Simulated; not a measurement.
**Single-point calculation, with input and output: VPt3**

- system: VPt3 (Pm-3m, 4 atoms in the cell)
- method: DFT PBE, scalar-relativistic, plane waves, PAW, no spin polarisation

The structure derives from an entry of the Crystallography Open Database. It belongs to a series of runs on one base structure; here: no spin polarisation. Figures and captions count atoms from 1; the log counts them from 0 in places.

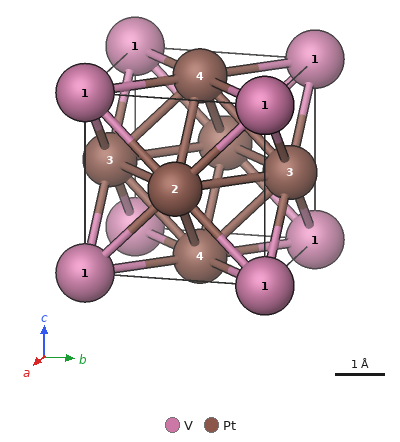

Figure 1. The structure as given in the input (ball-and-stick view of the cell of the calculation, seen slightly off an axis; atoms are numbered from 1 in the order of the input). An atom can appear more than once, as a periodic image. Near neighbours in the periodic cell (some may lie outside the picture): V has 12 Pt at 2.74 Å; Pt has 8 Pt at 2.74 Å and 4 V at 2.74 Å.

Input
```yaml
crystal:
  lattice:
    - [3.8699999332, 0.0, 0.0]
    - [0.0, 3.8699999332, 0.0]
    - [0.0, 0.0, 3.8699999332]
  atoms:
    - { symbol: V, position: [0.0, 0.0, 0.0] }
    - { symbol: Pt, position: [0.0, 0.5, 0.5] }
    - { symbol: Pt, position: [0.5, 0.0, 0.5] }
    - { symbol: Pt, position: [0.5, 0.5, 0.0] }
basis:
  ecutwfc: 420
  ecutrho_ratio: 4
kpoints:
  mp_grid: { grid: [10, 10, 10] }
hamiltonian:
  xc: pbe
scf:
  occupations: { method: gaussian, width: 0.05 }
output:
  forces: true
  stress: true
  eigenvalues: true
```

Machine: 4 threads of Intel Xeon @ 2.50GHz (Skylake/Cascade Lake), 32 GiB of memory available, shared host.

Launched with:
```bash
dft run input.yaml --threads 4 --pin off --max-ram 9216MiB --backend cpu --events-out ev --progress --plain --runs-dir out
```

Log
```
Engine: dft, x86_64-unknown-linux-gnu
Pseudopotentials: kind: paw
Pseudopotential: V, paw, valence charge 13, recommended cutoff 420 eV (normal), V.paw
Pseudopotential: Pt, paw, valence charge 18, recommended cutoff 420 eV (normal), Pt.paw
Functional definition: PBE
  parameter kappa = 0.804
  parameter beta = 0.06672455060314922
  exchange = pbe_x(kappa = kappa, mu = beta*pi^2/3)
  correlation = pbe_c(beta = beta)
Crystal: 4 atoms, lattice volume = 57.961 Å³
Basis set: ecut = 420 eV, 1141 PW (Γ), exchange–correlation on 54×54×54 points (8 copies of the dense FFT grid, shifted against one another)
Bands: 41, of which v1, the nominal top of the filled ones, is band 34 counted from 1 (33 counted from 0)
Symmetry: 48 space group operations
Space group: Pm-3m (ITA 221), of the structure as read, at distance tolerance 3.9e-5 Å
k-points: 56 of 1000
Non-local potential: V, projectors of the file, l = 0: 3, l = 1: 2, l = 2: 3, l = 3: 1
Non-local potential: Pt, projectors of the file, l = 0: 3, l = 1: 2, l = 2: 2, l = 3: 1
PAW form: soft (Blöchl's): semilocal exchange-correlation on the pseudo side does not see the compensation charge
PAW one-centre angular grid: V, 590 points (default); XC on 64 Gauss nodes
PAW one-centre angular grid: Pt, 590 points (default); XC on 64 Gauss nodes
Initial density: superposition of atomic densities (neutral atoms: chi_scale 0, normalization atom), corrected by the library's trained network
Initial wavefunctions: pseudopotential atomic-orbital guess
Functional: x = pbe(κ = 0.804, μ = 0.2195149727645171), c = pbe(β = 0.06672455060314922)
SCF iter   1: F=—  HF=-40482.963419 eV  |F-HF|=—  |Δ(HF+E_count)|=         —  Δρ=5.42e-3  dr2=3.59e-3  ethr=1.77e-3  ⟨swp⟩=5.8  Hψ=7494  notcnv=0  defer=1
preconditioner: auto → Kerker (q_TF=auto, 2.795 Å⁻¹)  [metal: Δε(μ)=0.001 eV  Ē_g=6.529 eV  σ=0.050 eV  W_gap=0.01  n_scr=18 (ndim 8)  ℏωp=28.9 eV  f_vac=0.000  D(μ)=8.67/eV (n_scr^D=146)]
SCF iter   2: F=—  HF=-40482.967589 eV  |F-HF|=—  |Δ(HF+E_count)|=   4.17e-3  Δρ=3.02e-3  dr2=1.20e-3  ethr=5.36e-6  ⟨swp⟩=2.0  Hψ=3605  notcnv=0  defer=1
SCF iter   3: F=—  HF=-40482.968184 eV  |F-HF|=—  |Δ(HF+E_count)|=   5.95e-4  Δρ=2.91e-4  dr2=2.39e-5  ethr=1.79e-6  ⟨swp⟩=2.6  Hψ=3363  notcnv=0  defer=1
SCF iter   4: F=—  HF=-40482.968248 eV  |F-HF|=—  |Δ(HF+E_count)|=   6.36e-5  Δρ=8.80e-5  dr2=5.28e-6  ethr=3.56e-8  ⟨swp⟩=2.6  Hψ=3631  notcnv=0  defer=1
SCF iter   5: F=—  HF=-40482.968248 eV  |F-HF|=—  |Δ(HF+E_count)|=   1.75e-8  Δρ=2.53e-5  dr2=2.37e-7  ethr=7.88e-9  ⟨swp⟩=1.0  Hψ=2226  notcnv=0  defer=1
SCF iter   6: F=-40482.968248 eV  HF=-40482.968248 eV  |F-HF|=1.42e-9  |Δ(HF+E_count)|=   1.71e-8  Δρ=7.64e-6  dr2=2.29e-8  ethr=1.49e-10  ⟨swp⟩=7.0  Hψ=7867  notcnv=0
SCF 1 converged in 6 iterations: F = -40482.968248 eV  dr2 = 2.29e-8
  greatest PAW one-centre occupation: 1.000 electrons in one spin orbital (limit 2), on the Pt atom at site 2 (counted from 0), in its partial waves of l = 0
SCF converged after 6 iterations
Free energy (F): -40482.968248 eV
Harris-Foulkes:  -40482.968248 eV  (|F-HF|=1.42e-9)
Internal energy: -40482.957444 eV  (E = F + TS)
E sigma→0 (E₀):  -40482.962846 eV
Entropy (-TS):   -0.010803 eV (-2.701 meV/atom)
Fermi energy:    22.849630 eV
--- Per-component energies (eV) ---
  E_band       = -529.368493
  E_kinetic    = 2252.243460
  E_local      = -5291.792932  (includes V_loc(G=0)·N_el)
  E_nonlocal   = 550.253617
  E_hartree    = 2049.973949
  E_xc         = -918.839313
  E_vxc        = -1078.004438  (∫ρ·V_xc dr)
  E_paw        = -29473.613974  (= ΣΔE_a)
  E_vpaw       = -1062.019400  (= ΣTr[D̂ρ^β])
  E_aug_tail   = 0.000788  (compensation charges beyond the density's cutoff)
  E_ewald      = -9651.183040
  E_smearing   = -0.010803  (= −TS)
  E_closure    = -0.000000  (closes the sum)
  Σ components = -40482.968248   (vs F -40482.968248, Δ=0.00e0)
--- Forces (eV/Å), atoms counted from 1 ---
  atom   1  V      0.00000000    -0.00000000     0.00000000
  atom   2  Pt     0.00000000    -0.00000000    -0.00000000
  atom   3  Pt     0.00000000    -0.00000000    -0.00000000
  atom   4  Pt     0.00000000    -0.00000000     0.00000000
  max |Σ_I F_I| component: 2.62e-28 eV/Å
--- Stress (GPa, compression-positive) ---
        8.898168      -0.000000       0.000000
       -0.000000       8.898168       0.000000
        0.000000      -0.000000       8.898168
  P = ⅓ Tr σ = 8.8982 GPa (88.982 kbar)
--- Band table (eV; the first three rows and the last of 56) ---
  k-point 0: bands = ["-76.2270", "-76.1865", "-76.1865", "-42.2525", "-30.6235", "-30.6235", "-30.6235", "-30.4041", "-30.4041", "-30.4041", "-30.2535", "-30.2535", "-30.2535", "-16.0763", "-16.0763", "-16.0763", "12.5115", "15.2504", "15.8165", "15.8165", "16.0376", "16.0376", "16.0376", "19.2474", "19.2474", "19.2474", "21.2072", "21.2072", "22.4627", "23.0163", "23.0163", "23.0163", "23.8397", "23.8397", "24.3661", "24.3661", "24.3661", "24.4398", "24.4398", "24.4398", "31.4216"]
  k-point 1: bands = ["-76.2261", "-76.1874", "-76.1865", "-42.2525", "-30.6184", "-30.6184", "-30.6150", "-30.4055", "-30.4055", "-30.4045", "-30.2629", "-30.2573", "-30.2573", "-16.0780", "-16.0767", "-16.0767", "12.6462", "15.3378", "15.8612", "15.9293", "16.0863", "16.1203", "16.1203", "19.1653", "19.2870", "19.2870", "21.0889", "21.2273", "22.3368", "22.3755", "22.3755", "23.0167", "23.5590", "23.7804", "23.8714", "23.8714", "24.0009", "24.3646", "25.5023", "25.5023", "31.2474"]
  k-point 2: bands = ["-76.2236", "-76.1899", "-76.1865", "-42.2525", "-30.6040", "-30.6040", "-30.5901", "-30.4101", "-30.4101", "-30.4055", "-30.2899", "-30.2675", "-30.2675", "-16.0825", "-16.0776", "-16.0776", "13.0387", "15.5821", "15.9771", "16.2261", "16.2545", "16.3661", "16.3661", "18.9393", "19.3837", "19.3837", "20.7519", "21.2730", "21.3262", "21.3262", "21.9676", "22.3371", "23.0177", "23.4324", "23.4324", "23.6106", "23.6319", "24.3609", "26.8460", "26.8460", "30.8389"]
  k-point 55: bands = ["-76.1999", "-76.1999", "-76.1999", "-42.2514", "-30.7318", "-30.5938", "-30.5938", "-30.5938", "-30.2774", "-30.2774", "-30.2774", "-30.2634", "-30.2634", "-16.0820", "-16.0820", "-16.0820", "15.3376", "15.3376", "15.3376", "15.6600", "18.3470", "18.3470", "18.3470", "19.1893", "19.1893", "19.1893", "19.8430", "19.8430", "21.9138", "22.1049", "22.1049", "22.1049", "22.5164", "22.5164", "22.5164", "23.7523", "23.7523", "23.7523", "23.9253", "23.9253", "28.4543"]
```

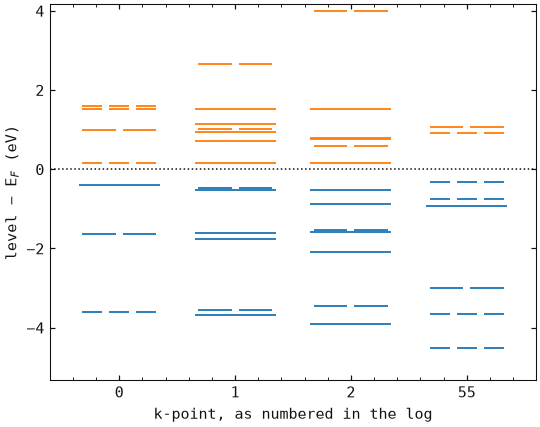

Figure 2. Kohn–Sham levels near the Fermi level (dotted) at the few k-points that the log prints; levels within 0.02 eV of each other stand side by side. The system is metallic on the full mesh.

Key numbers

| quantity | value |
| --- | --- |
| outcome | converged |
| space group (tolerance 0.01 Å) | Pm-3m (221) |
| electrons treated | 67 |
| free energy | −40482.9682 eV |
| Fermi energy | 22.850 eV |
| gap on the k-point mesh | none (metallic) |
| pressure | 8.90 GPa |
| largest force (length of the vector) | under 0.001 eV/Å |
| wall time | 1.6 s (CPU time 5.4 s) |
| peak memory | 0.49 GiB |

Notes

The run has no spin polarisation, so a magnetic state may lie lower. Spin–orbit coupling is left out, which matters for Pt. The cell is under a pressure of 8.9 GPa at this level, so it is not at its equilibrium volume.
